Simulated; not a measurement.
# Dopants and impurities in CaO

Foreign atoms in CaO (Fm3̄m): C on a Ca site (C_Ca); Ag on a Ca site (Ag_Ca); Sn on a Ca site (Sn_Ca); Tl on a Ca site (Tl_Ca); B on a Ca site (B_Ca); Ge on a Ca site (Ge_Ca). All were run with r²SCAN. Each line is the lowest formation energy of one defect, its slope the charge, its dots the transition levels. Chemical potentials are those of the pure elements.

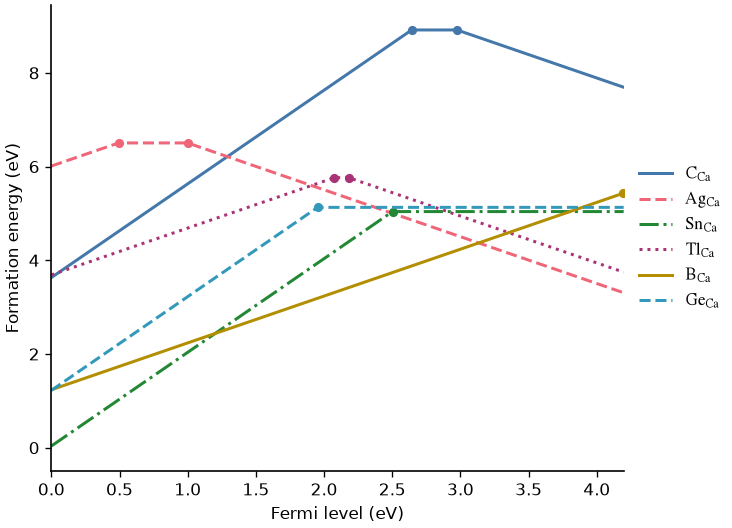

C_Ca, Ag_Ca and Tl_Ca can act either way, depending on the Fermi level.

| defect | charge states | transition levels above the valence edge (eV) |
| --- | --- | --- |
| C_Ca | +2 to −1 | +2/0 at 2.64 and 0/−1 at 2.97 |
| Ag_Ca | +1 to −1 | +1/0 at 0.49 and 0/−1 at 1.00 |
| Sn_Ca | +2 to 0 | +2/0 at 2.50 |
| Tl_Ca | +1 to −1 | +1/0 at 2.08 and 0/−1 at 2.18 |
| B_Ca | +1 to −1 | +1/−1 at 4.19 |
| Ge_Ca | +2 to 0 | +2/0 at 1.95 |

Charged states carry finite-size corrections of up to 0.83 eV. Levels within about 0.2 eV of a band edge can't be told from shallow ones in a cell of 54 atoms. The gap is 4.20 eV in r²SCAN, as a rule still less than the measured one. Compounds of the foreign elements can set lower chemical potentials, which raises each defect's energy by an amount of its own and leaves its levels alone; so compare slopes and levels rather than heights.

Values given without a source come from calculations.

Measured cost of this study's runs, whether or not they are used above, on shared hosts:

| run | level | formula | atoms | charge | k-mesh | cutoff | hardware | runs | wall time |
| --- | --- | --- | --- | --- | --- | --- | --- | --- | --- |
| relaxation of atoms | r2SCAN, spin-polarised | various | 54 | -1 to +2 | 1×1×1 | 500 eV | 4 threads of Arm Neoverse V1 | 8 | 3.1 to 13 min each |
| relaxation of atoms | r2SCAN | various | 54 | -1 to +2 | 1×1×1 | 500 eV | 4 threads of Arm Neoverse V1 | 8 | 84 s to 5.9 min each |
| SCF and bands | r2SCAN | CaO | 2 | 0 | 3×3×3 to 6×6×6 | 500 eV | 4 threads of Arm Neoverse V1 | 8 | 1.1 to 1.5 s each |
| SCF and fields at the nuclei, from a saved state | r2SCAN, spin-polarised | various | 54 | -1 to +2 | 2×2×2 | 500 eV | 4 threads of Arm Neoverse V1 | 8 | 3.8 to 5.1 min each |
| SCF, from a saved state | r2SCAN | various | 54 | -1 to +2 | 2×2×2 | 500 eV | 4 threads of Arm Neoverse V1 | 15 | 94 s to 2.1 min each |
| place-levels (post-processing) | r2SCAN | various | 54 | 0 | – | – | 4 threads of Arm Neoverse V1 | 4 | 0.32 to 0.6 s each |
| relaxation of atoms | r2SCAN | Ca26AgO27 | 54 | -1 to +1 | 1×1×1 | 500 eV | 4 threads of Intel Xeon 6975P-C (Granite Rapids) | 2 | 37 to 93 s each |
| relaxation of atoms | r2SCAN, spin-polarised | Ca26AgO27 | 54 | 0 to +1 | 1×1×1 | 500 eV | 4 threads of Intel Xeon 6975P-C (Granite Rapids) | 2 | 85 s to 2 min each |
| SCF and bands | r2SCAN | CaO | 2 | 0 | 3×3×3 to 6×6×6 | 500 eV | 4 threads of Intel Xeon 6975P-C (Granite Rapids) | 2 | 0.6 to 0.73 s each |
| SCF, from a saved state | r2SCAN | Ca26AgO27 | 54 | -1 to +1 | 2×2×2 | 500 eV | 4 threads of Intel Xeon 6975P-C (Granite Rapids) | 2 | 39 to 41 s each |
| SCF, from a saved state | r2SCAN, spin-polarised | Ca26AgO27 | 54 | 0 | 2×2×2 | 500 eV | 4 threads of Intel Xeon 6975P-C (Granite Rapids) | 3 | 1.7 to 2.2 min each |
| SCF and fields at the nuclei, from a saved state | r2SCAN, spin-polarised | Ca26AgO27 | 54 | 0 to +1 | 2×2×2 | 500 eV | 4 threads of Intel Xeon 6975P-C (Granite Rapids) | 2 | 84 to 90 s each |
| place-levels (post-processing) | r2SCAN | Ca26AgO27 | 54 | 0 | – | – | 4 threads of Intel Xeon 6975P-C (Granite Rapids) | 1 | 0.32 s |
| SCF, from a saved state | r2SCAN, spin-polarised | Ca26TlO27; Ca26BO27 | 54 | 0 | 2×2×2 | 500 eV | 4 threads of Arm Neoverse V1 | 5 | 3.7 to 4.2 min each |
| relaxation of atoms | r2SCAN, spin-polarised | Ca26GeO27 | 54 | -1 to +1 | 1×1×1 | 500 eV | 4 threads of Arm Neoverse V2 | 2 | 3.4 to 3.9 min each |
| relaxation of atoms | r2SCAN | Ca26GeO27 | 54 | 0 to +2 | 1×1×1 | 500 eV | 4 threads of Arm Neoverse V2 | 2 | 90 s to 2.4 min each |
| SCF and bands | r2SCAN | CaO | 2 | 0 | 3×3×3 to 6×6×6 | 500 eV | 4 threads of Arm Neoverse V2 | 2 | 1.1 to 1.2 s each |
| SCF and fields at the nuclei, from a saved state | r2SCAN, spin-polarised | Ca26GeO27 | 54 | -1 to +1 | 2×2×2 | 500 eV | 4 threads of Arm Neoverse V2 | 2 | 3.5 to 3.8 min each |
| SCF, from a saved state | r2SCAN | Ca26GeO27 | 54 | 0 to +2 | 2×2×2 | 500 eV | 4 threads of Arm Neoverse V2 | 5 | 88 s to 1.8 min each |
| place-levels (post-processing) | r2SCAN | Ca26GeO27 | 54 | 0 | – | – | 4 threads of Arm Neoverse V2 | 1 | 0.4 s |

Each time is that of one step. Some steps read the files of earlier runs, which need not all be listed here.
